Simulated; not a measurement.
# Exchange in FeO, computed in two ways

Wuestite (FeO), cubic, space group Fm3̄m (No. 225); a = 4.311 Å. Both sets of couplings belong to the same antiferromagnetic state, computed with PBEsol+U (a plane-wave cutoff of 420 eV and 12 × 12 × 6 k-points for the magnetic cell of 4 atoms), with U = 4.5 eV on Fe d. One comes from small turns of the moments, whose directions were held while everything else could respond; the other from the magnetic force theorem: the moments turn rigidly by small angles and nothing else responds. Energies follow E = −Σ J(ij) e(i)·e(j) with each pair counted twice, so J > 0 favours parallel moments.

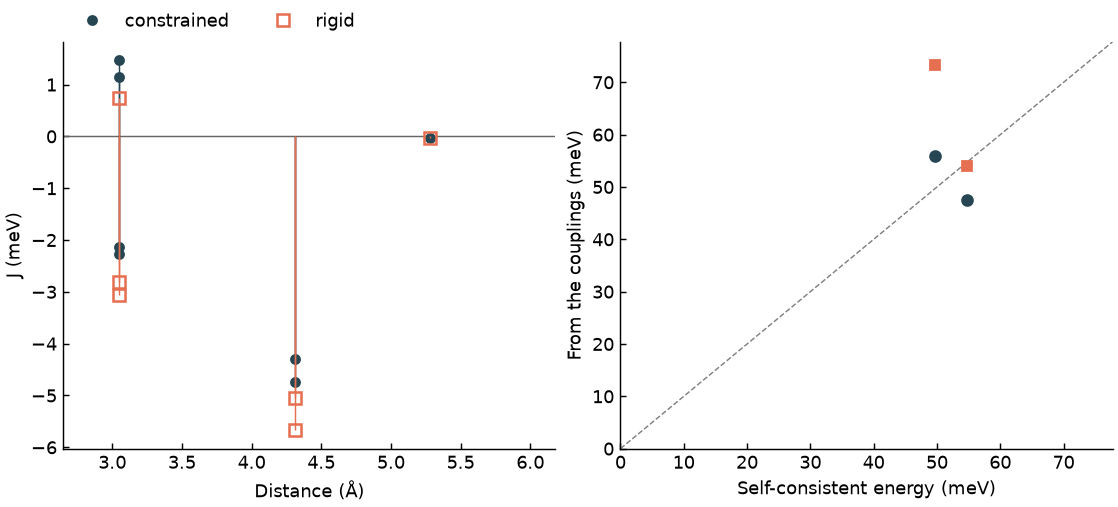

At 4.31 Å, where coupling is strongest, J is −4.58 meV with constrained and −5.46 meV with rigid moments (means over the pairs at this distance, which aren't all alike). The second plot sets the energies of two other collinear orders, as the couplings predict them, against self-consistent runs (all per magnetic atom and from this state). The constrained set is off by 7.22 meV at most, the rigid one by 23.6 meV, so for these orders the constrained couplings come closer on the whole. Rigid moments are the cheaper approximation; they can miss the size of a coupling and at times its sign. In experiment too, the crystal is an antiferromagnet.

What the underlying runs cost (PBEsol+U, spin-polarised, FeO, cutoff 420 eV), all on 4 threads of Arm Neoverse V1, shared host:

| run | atoms | k-mesh | runs | wall time |
| --- | --- | --- | --- | --- |
| SCF | 2 | 12×12×12 | 1 | 39 s |
| SCF | 4 | 12×6×12 | 1 | 21 s |
| SCF, exchange couplings and bands, from a saved state | 4 | 12×12×6 | 2 | 52 s to 26 min each |

Each time is that of one step. Some steps read the files of earlier runs, which need not all be listed here.
